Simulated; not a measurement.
# Relaxation around La on the Si site in SiO₂

La on the Si site in SiO₂, a crystal with space group P3₁21: charge state +1, in a supercell of 72 atoms whose total spin moment was set to 2 μB. The atoms were relaxed with r²SCAN.

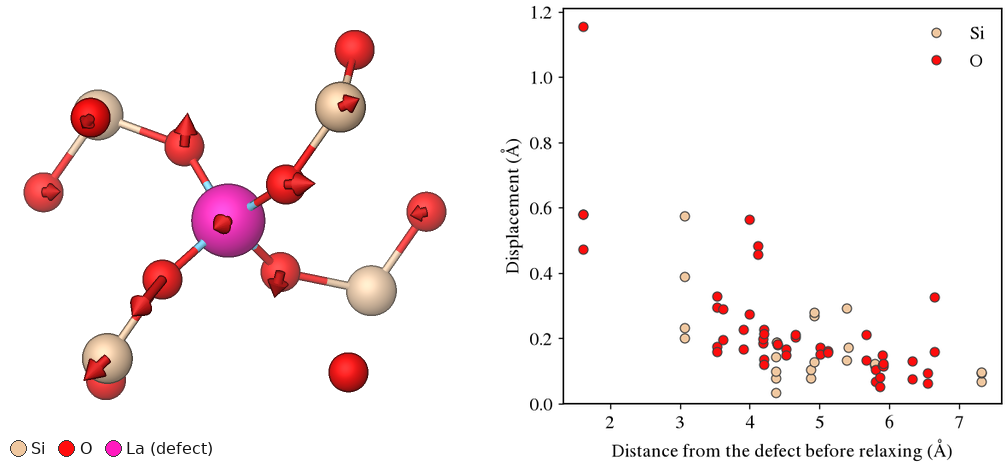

Left: the surroundings of the defect before relaxing, with arrows that show the displacements. Right: how far each other atom moves.

The nearest neighbours of the La atom are four O. Their distance from it grows from 1.61 to 2.21 Å on average. They don't all do so alike: afterwards they lie between 2.17 and 2.29 Å away. La itself leaves the site's centre by 0.45 Å. The largest displacement of another atom is 1.15 Å; beyond 4.9 Å, half the shortest distance between a defect and its periodic image, no atom moves by more than 0.33 Å.

The run (relaxation of atoms, r2SCAN, spin-polarised, LaSi23O48, 72 atoms, charge +1, k-mesh 1×1×1, cutoff 500 eV) took 17 min on 4 threads of Arm Neoverse V1, shared host.
